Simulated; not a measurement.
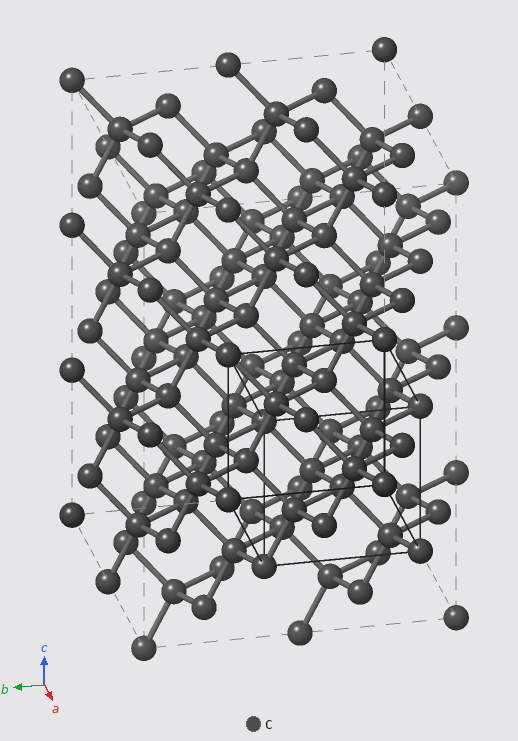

The image is a ball-and-stick drawing of a crystal, viewed from a general direction. The solid box is one conventional unit cell, and 2×2×3 cells are shown.

C, space group Fd-3m (No. 227), a = 3.56 Å, b = 3.56 Å, c = 3.56 Å, α = 90.00°, β = 90.00°, γ = 90.00°.

Method: DFT r2SCAN, scalar-relativistic, plane waves, PAW; E_cut = 500 eV, k-points about 0.25 Å⁻¹ apart, Gaussian smearing of 0.02 eV, no spin polarisation.

Q: How large a gap does the method give, if there is one?

A: An insulator at this level, with a gap of 4.39 eV on the k-mesh (the true edges may lie between mesh points, so the gap can be somewhat smaller).

The structure was taken from a measured structure from the Crystallography Open Database. Earlier steps of the study, as a rule a relaxation of our own, may have changed the cell and positions, so they can lie some per cent off the listed ones. It was run through an electronic-structure code as a DFT input.

The run behind this (2 atoms in its input, 3 SCF iterations) took 24 s on one thread of Intel Xeon at 2.5 GHz (Skylake/Cascade Lake), with a peak memory of 0.64 GiB. The host was shared with other jobs. The program was a development build.
